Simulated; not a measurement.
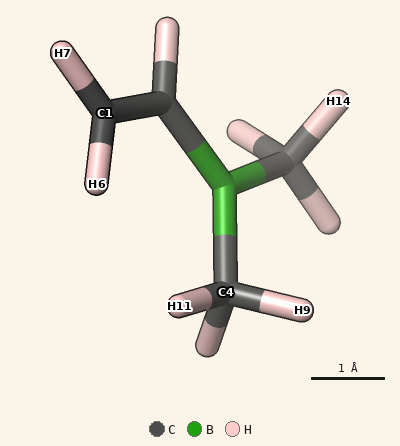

The input geometry (stick view, seen at a tilt; atoms are numbered from 1 in the order of the input).

Run report: C₄H₉B, geometry relaxation (part 1 of 2)

- system: C₄H₉B
- method: RKS PBE0-D4/def2-TZVP

The geometry: PBE-D4/def2-SVP start. Figures and captions count atoms from 1; the log counts them from 0 in places.

**Input**
```yaml
crystal:
  periodic: [false, false, false]
  atoms:
    - {symbol: C, position_ang: [-2.231335, -0.332898, 0.125903]}
    - {symbol: C, position_ang: [-1.189659, 0.264826, -0.497770]}
    - {symbol: B, position_ang: [0.313744, 0.090413, -0.080295]}
    - {symbol: C, position_ang: [0.752374, -0.774648, 1.163449]}
    - {symbol: C, position_ang: [1.406776, 0.828610, -0.951790]}
    - {symbol: H, position_ang: [-2.076226, -0.996223, 0.995262]}
    - {symbol: H, position_ang: [-3.279490, -0.197782, -0.194674]}
    - {symbol: H, position_ang: [-1.433884, 0.911734, -1.363676]}
    - {symbol: H, position_ang: [1.290624, -0.114398, 1.882967]}
    - {symbol: H, position_ang: [1.515577, -1.523383, 0.851265]}
    - {symbol: H, position_ang: [-0.049988, -1.301492, 1.717183]}
    - {symbol: H, position_ang: [2.457654, 0.679964, -0.633842]}
    - {symbol: H, position_ang: [1.314544, 0.513450, -2.016377]}
    - {symbol: H, position_ang: [1.196491, 1.922628, -0.968606]}
basis:
  gaussian: {orbitals: def2-TZVP}
hamiltonian: {xc: pbe0, dispersion: d4}
relax: {f_tol: 0.005, max_steps: 150}
```

Machine: 4 threads of Arm Neoverse V2, 23 GiB of memory available, shared host.

Launch command:
```bash
dft run in.yaml --threads 4 --pin off --events-out ev --progress --plain --max-ram 10444MiB
```

**Output**
```
Functional definition: PBE0
  name "PBE0"
  cite "Adamo & Barone, J. Chem. Phys. 110, 6158 (1999) doi:10.1063/1.478522"
  cite "Perdew, Burke & Ernzerhof, Phys. Rev. Lett. 77, 3865 (1996) doi:10.1103/PhysRevLett.77.3865"
  parent pbe
  parameter a = 0.25
  parameter kappa = 0.804
  parameter beta = 0.06672455060314922
  exchange = (1 - a)*pbe_x(kappa = kappa, mu = beta*pi^2/3) + a*exact_x
  correlation = pbe_c(beta = beta)
1285 factors; their error is unknown
mean field evaluation 1: about -4953.9785 eV, gradient 7.3e1 eV
mean field evaluation 2: about -4950.9514 eV, gradient 7.6e1 eV
mean field evaluation 4: about -4966.1917 eV, gradient 6.4e0 eV
mean field evaluation 8: about -4966.2930 eV, gradient 4.2e-2 eV
mean field evaluation 16: about -4966.2747 eV, gradient 2.3e-4 eV
mean field -4966.27469376 eV, -182.5072287337 hartree, gradient 2.1e-5 eV, S^2 0.000000; 0 other end points of the search recorded, 0 dependent functions left out
the calculation of the forces begins
reference -4966.27472763 eV, -182.5072299786 hartree; 19, 19 occupied and 190, 190 virtual orbitals, 1285 factors
relax step   1: F+E_penalty+E_count = -4966.48555589 eV  Δ(F+E_penalty+E_count) = +0.000e0 eV  max|allowed force component| = 6.451e-1 eV/Å  Δτ_max = 0.0000 Å  (28 SCF iters, accepted)
these checks for a lower state are left out or cut short: starts, cluster_reference, orbital_swaps, neighbouring_geometries, increment
1285 factors; their error is unknown
mean field -4966.32934777 eV, -182.5092372315 hartree, gradient 1.6e-5 eV, S^2 0.000000; 0 other end points of the search recorded, 0 dependent functions left out
the calculation of the forces begins
reference -4966.32938136 eV, -182.5092384661 hartree; 19, 19 occupied and 190, 190 virtual orbitals, 1285 factors
relax step   2: F+E_penalty+E_count = -4966.54137690 eV  Δ(F+E_penalty+E_count) = -5.582e-2 eV  max|allowed force component| = 1.525e-1 eV/Å  Δτ_max = 0.0307 Å  (30 SCF iters, accepted)
these checks for a lower state are left out or cut short: starts, cluster_reference, orbital_swaps, neighbouring_geometries, increment
1285 factors; their error is unknown
mean field evaluation 32: about -4966.3324 eV, gradient 1.5e-5 eV
mean field -4966.33241126 eV, -182.5093498127 hartree, gradient 1.5e-5 eV, S^2 0.000000; 0 other end points of the search recorded, 0 dependent functions left out
the calculation of the forces begins
reference -4966.33244475 eV, -182.5093510434 hartree; 19, 19 occupied and 190, 190 virtual orbitals, 1285 factors
relax step   3: F+E_penalty+E_count = -4966.54486037 eV  Δ(F+E_penalty+E_count) = -3.483e-3 eV  max|allowed force component| = 1.061e-1 eV/Å  Δτ_max = 0.0119 Å  (31 SCF iters, accepted)
these checks for a lower state are left out or cut short: starts, cluster_reference, orbital_swaps, neighbouring_geometries, increment
1285 factors; their error is unknown
mean field -4966.33315279 eV, -182.5093770636 hartree, gradient 1.5e-5 eV, S^2 0.000000; 0 other end points of the search recorded, 0 dependent functions left out
the calculation of the forces begins
reference -4966.33318628 eV, -182.5093782944 hartree; 19, 19 occupied and 190, 190 virtual orbitals, 1285 factors
relax step   4: F+E_penalty+E_count = -4966.54560046 eV  Δ(F+E_penalty+E_count) = -7.401e-4 eV  max|allowed force component| = 7.269e-3 eV/Å  Δτ_max = 0.0092 Å  (30 SCF iters, accepted)
these checks for a lower state are left out or cut short: starts, cluster_reference, orbital_swaps, neighbouring_geometries, increment
1285 factors; their error is unknown
mean field -4966.33319569 eV, -182.5093786402 hartree, gradient 1.5e-5 eV, S^2 0.000000; 0 other end points of the search recorded, 0 dependent functions left out
the calculation of the forces begins
reference -4966.33322918 eV, -182.5093798709 hartree; 19, 19 occupied and 190, 190 virtual orbitals, 1285 factors
relax step   5: F+E_penalty+E_count = -4966.54563270 eV  Δ(F+E_penalty+E_count) = -3.225e-5 eV  max|allowed force component| = 4.050e-3 eV/Å  Δτ_max = 0.0081 Å  (31 SCF iters, accepted)
these checks for a lower state are left out or cut short: starts, cluster_reference, orbital_swaps, neighbouring_geometries, increment
1285 factors; their error is unknown
mean field -4966.33322596 eV, -182.5093797524 hartree, gradient 1.5e-5 eV, S^2 0.000000; 0 other end points of the search recorded, 0 dependent functions left out
the calculation of the forces begins
reference -4966.33325945 eV, -182.5093809830 hartree; 19, 19 occupied and 190, 190 virtual orbitals, 1285 factors
relax step   6: F+E_penalty+E_count = -4966.54565516 eV  Δ(F+E_penalty+E_count) = -2.246e-5 eV  max|allowed force component| = 5.941e-3 eV/Å  Δτ_max = 0.0083 Å  (31 SCF iters, accepted)
these checks for a lower state are left out or cut short: starts, cluster_reference, orbital_swaps, neighbouring_geometries, increment
1285 factors; their error is unknown
mean field -4966.33324156 eV, -182.5093803259 hartree, gradient 1.5e-5 eV, S^2 0.000000; 0 other end points of the search recorded, 0 dependent functions left out
the calculation of the forces begins
reference -4966.33327505 eV, -182.5093815565 hartree; 19, 19 occupied and 190, 190 virtual orbitals, 1285 factors
relax step   7: F+E_penalty+E_count = -4966.54567112 eV  Δ(F+E_penalty+E_count) = -1.596e-5 eV  max|allowed force component| = 8.948e-3 eV/Å  Δτ_max = 0.0097 Å  (30 SCF iters, accepted)
these checks for a lower state are left out or cut short: starts, cluster_reference, orbital_swaps, neighbouring_geometries, increment
1285 factors; their error is unknown
mean field evaluation 64: about -4966.3332 eV, gradient 2.7e-4 eV
mean field -4966.33324534 eV, -182.5093804647 hartree, gradient 1.5e-5 eV, S^2 0.000000; 0 other end points of the search recorded, 0 dependent functions left out
the calculation of the forces begins
reference -4966.33327883 eV, -182.5093816953 hartree; 19, 19 occupied and 190, 190 virtual orbitals, 1285 factors
relax step   8: F+E_penalty+E_count = -4966.54568023 eV  Δ(F+E_penalty+E_count) = -9.114e-6 eV  max|allowed force component| = 6.221e-3 eV/Å  Δτ_max = 0.0070 Å  (31 SCF iters, accepted)
these checks for a lower state are left out or cut short: starts, cluster_reference, orbital_swaps, neighbouring_geometries, increment
1285 factors; their error is unknown
mean field -4966.33324553 eV, -182.5093804716 hartree, gradient 1.5e-5 eV, S^2 0.000000; 0 other end points of the search recorded, 0 dependent functions left out
the calculation of the forces begins
reference -4966.33327901 eV, -182.5093817021 hartree; 19, 19 occupied and 190, 190 virtual orbitals, 1285 factors
relax step   9: F+E_penalty+E_count = -4966.54568377 eV  Δ(F+E_penalty+E_count) = -3.536e-6 eV  max|allowed force component| = 2.474e-3 eV/Å  Δτ_max = 0.0040 Å  (31 SCF iters, accepted)
1285 factors; their error is unknown
mean field evaluation 96: about -4966.3332 eV, gradient 3.9e-4 eV
```

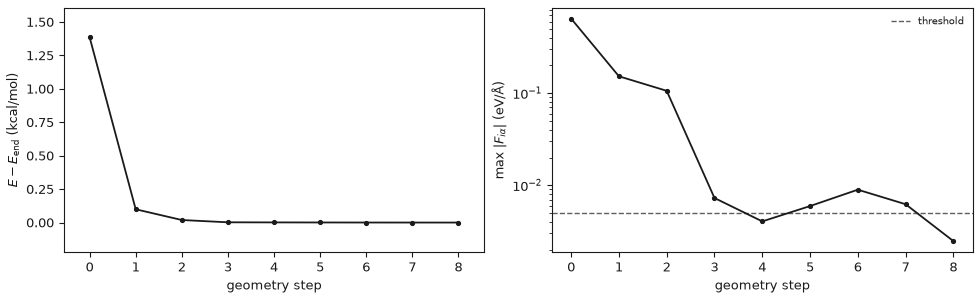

Progress of the relaxation, step by step (the first geometry is step 0 here and step 1 in the log).

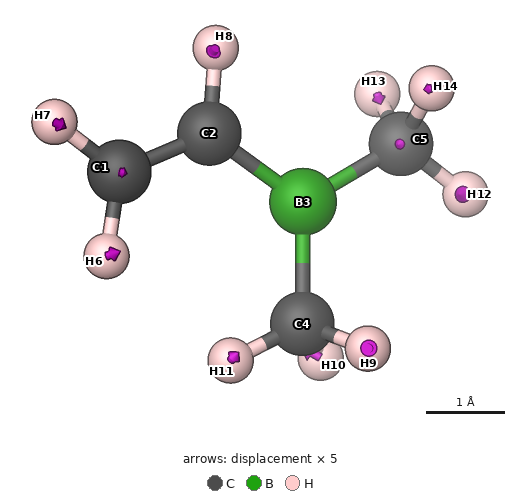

The starting structure with the displacements as pink arrows, magnified 5 times (ball-and-stick view, seen at a tilt). The two geometries are laid on each other by the best rigid fit. After 8 geometry steps the energy has fallen by 1.39 kcal/mol. Largest force component: 0.65 eV/Å at the start, 0.0025 eV/Å at the end. H10 moves most after the best rigid fit: 0.065 Å. Largest moves by element: H 0.065 Å, C 0.023 Å, B 0.007 Å. Distances before and after: C1–C2 1.353 → 1.335 Å, C1–H6 1.104 → 1.086 Å, C4–H9 1.115 → 1.097 Å, C2–H8 1.108 → 1.091 Å. (Atoms are counted from 1 in the order of the input.)

```
mean field -4966.33324553 eV, -182.5093804716 hartree, gradient 1.5e-5 eV, S^2 0.000000; 1 other end points of the search recorded, 0 dependent functions left out
the calculation of the forces begins
reference -4966.33327901 eV, -182.5093817021 hartree; 19, 19 occupied and 190, 190 virtual orbitals, 1285 factors
Total energy: -4966.54571725 eV, -182.5171886633 hartree
Atom 0 at    -2.208707    -0.327416     0.127694 Å, force     0.002048    -0.001040     0.001395 eV/Å
Atom 1 at    -1.184422     0.250678    -0.503018 Å, force    -0.001378     0.002474     0.000560 eV/Å
Atom 2 at     0.307126     0.092650    -0.079668 Å, force     0.000784    -0.002304    -0.001869 eV/Å
Atom 3 at     0.747263    -0.769872     1.152194 Å, force     0.002108     0.001348     0.002463 eV/Å
Atom 4 at     1.392194     0.834970    -0.937843 Å, force    -0.000107     0.001509     0.001288 eV/Å
Atom 5 at    -2.054968    -0.958347     0.998292 Å, force    -0.000466     0.000329    -0.001262 eV/Å
Atom 6 at    -3.239852    -0.200764    -0.191027 Å, force    -0.000939     0.000809    -0.000345 eV/Å
Atom 7 at    -1.425445     0.869073    -1.368989 Å, force    -0.000065    -0.001801    -0.000036 eV/Å
Atom 8 at     1.316823    -0.141342     1.848115 Å, force    -0.001515    -0.001817    -0.001540 eV/Å
Atom 9 at     1.459231    -1.536156     0.821201 Å, force    -0.000884     0.001006     0.000381 eV/Å
Atom 10 at    -0.046919    -1.264132     1.713668 Å, force     0.000339    -0.000190    -0.000406 eV/Å
Atom 11 at     2.422405     0.699993    -0.602969 Å, force    -0.000165     0.000266    -0.000199 eV/Å
Atom 12 at     1.325719     0.510731    -1.984263 Å, force    -0.000416    -0.000553    -0.000411 eV/Å
Atom 13 at     1.176755     1.910734    -0.964388 Å, force     0.000655    -0.000037    -0.000019 eV/Å
Dipole moment:    -0.075512    -0.010245     0.002273 e Å
```

**Trajectory as extended XYZ (Å, eV, eV/Å), 9 frames, from step=1 to step=9**
```
14
Properties=species:S:1:pos:R:3:forces:R:3 step=1 energy=-4966.48556
C    -2.2313   -0.3329    0.1259    0.3743   0.1542  -0.1603
C    -1.1897    0.2648   -0.4978   -0.6451  -0.1627   0.1206
B     0.3137    0.0904   -0.0803   -0.0450  -0.0180   0.0096
C     0.7524   -0.7746    1.1634    0.1958  -0.1265   0.2356
C     1.4068    0.8286   -0.9518    0.1023   0.1710  -0.2192
H    -2.0762   -0.9962    0.9953   -0.0750   0.3750  -0.4854
H    -3.2795   -0.1978   -0.1947    0.5812  -0.0531   0.1535
H    -1.4339    0.9117   -1.3637    0.1080  -0.3298   0.4376
H     1.2906   -0.1144    1.8830   -0.2759  -0.3177  -0.3335
H     1.5156   -1.5234    0.8513   -0.3891   0.3459   0.1485
H    -0.0500   -1.3015    1.7172    0.4064   0.2666  -0.2840
H     2.4577    0.6800   -0.6338   -0.5163   0.0649  -0.1407
H     1.3145    0.5134   -2.0164    0.0623   0.1321   0.4950
H     1.1965    1.9226   -0.9686    0.1162  -0.5018   0.0227
```
